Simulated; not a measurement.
# How the field shapes the ¹¹⁵In line of Rb₂KInF₆

Rb₂KInF₆, tetragonal, space group I4/m (No. 87). The field gradients at the nuclei come from a PBEsol calculation by the program. ¹¹⁵In has spin 9/2. Drawn is its central transition under fast spinning, to second order in the quadrupolar coupling, with 4.9 ppm of broadening; dotted lines mark the isotropic shift.

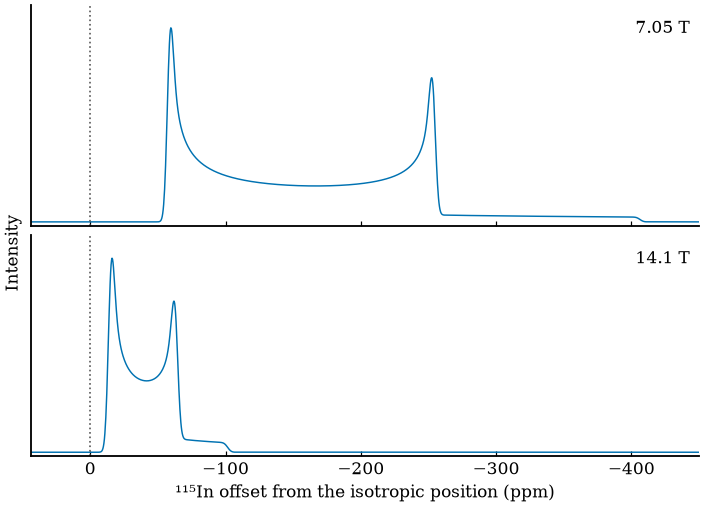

| site | neighbours | atoms in the computed cell | C_Q (MHz) | η |
| --- | --- | --- | --- | --- |
| In | six F at 2.08 to 2.10 Å | 1 | 22.64 | 0.00 |

One site gives one such line: its steps and horns come from crystallites in all orientations, not from several sites. The second-order effect pulls the line to the right of its isotropic position, the centre of gravity of In by 162.5 ppm at 7.05 T and by 40.6 ppm at 14.1 T. In ppm it falls with the square of the field, so the width shrinks by the same factor, 4.0.

Measured cost: 1.4 s on 4 threads of Arm Neoverse V2, shared host (SCF and fields at the nuclei, PBEsol, KRb2InF6, 10 atoms, k-mesh 4×4×4, cutoff 420 eV).
